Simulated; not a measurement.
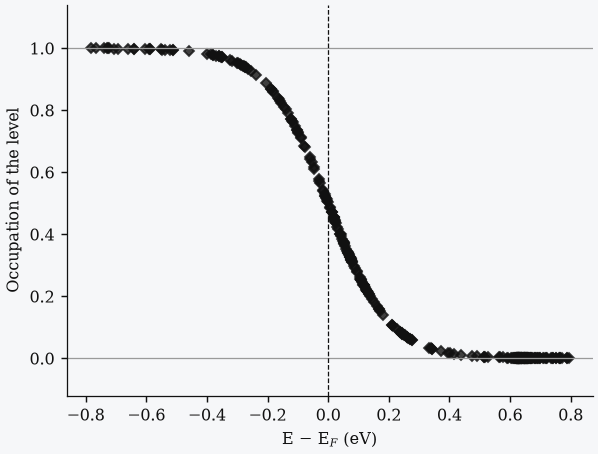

Occupations of the one-electron levels of the k mesh against their energy, from a run on TmH2, space group Fm-3m (No. 225), 3 atoms in the cell, with the program.

Name the smearing function and its width.

Fermi-Dirac smearing with a width of 0.1 eV. The occupations stay between 0 and 1 and have long exponential tails; the slope at the Fermi level is 1/(4 × width).

The run behind this (3 atoms in its input) took 97 s (wall time) on one thread of Arm Neoverse V2. The host was shared, so the time is rough. The program was a development build.
